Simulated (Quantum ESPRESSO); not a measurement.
# PbF₂: zone-centre modes as displacements

Fluorocronite (PbF₂, space group Fm3̄m, No. 225); a = 5.956 Å. The arrows show how the atoms move in two of the vibrations at the zone centre; half a period later all arrows turn round. Modes computed with PBE+D3(BJ) in Quantum ESPRESSO (a plane-wave cutoff of 612 eV and 8 × 8 × 8 k-points), at the computed lattice constants.

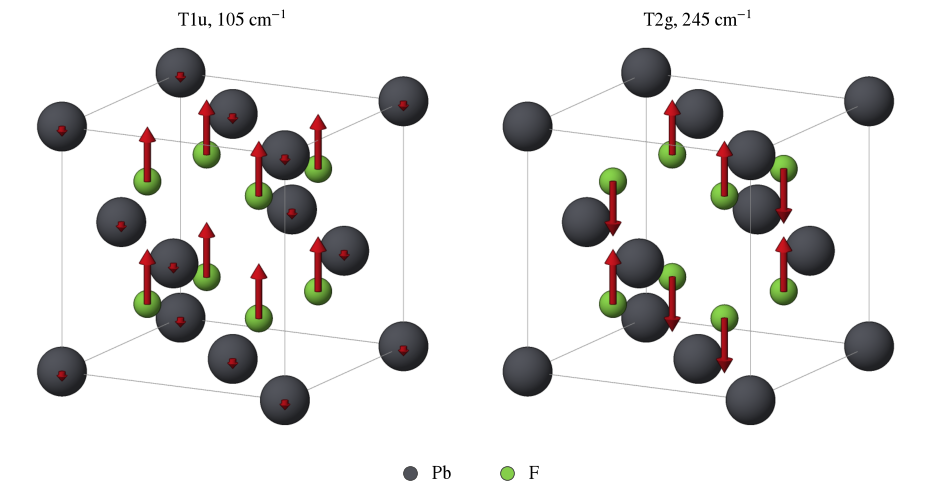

- The T1u mode at 105 cm⁻¹ is threefold, so the motion can also point elsewhere; in it F has 85 % of the kinetic energy. It absorbs infrared light.
- The T2g mode at 245 cm⁻¹ is threefold, so the motion can also point elsewhere; in it the Pb atom stays at rest and the F atoms move. It absorbs no infrared light.
- The electric field that a polar vibration sets up near the zone centre splits off a longitudinal mode at a higher frequency, which isn't drawn here.

Wall times in the study that this comes from, which may hold more runs than are used here (PBE+D3(BJ), PbF2, 3 atoms, k-mesh 8×8×8, cutoff 45 Ry), on shared hosts:

| program | run | hardware | wall time |
| --- | --- | --- | --- |
| Quantum ESPRESSO's pw.x | SCF | 4 MPI ranks of AMD EPYC 9B45 (Zen 5) | 4.3 s |
| Quantum ESPRESSO's ph.x | phonons by linear response | 4 MPI ranks of AMD EPYC 9B45 (Zen 5) | 59 s |
| Quantum ESPRESSO's dynmat.x | zone-centre modes, IR and Raman | 1 thread of AMD EPYC 9B45 (Zen 5) | 0.55 s |

Each time is that of one step. Some steps read the files of earlier runs, which need not all be listed here.

[This study's Quantum ESPRESSO runs used version 7.5.]
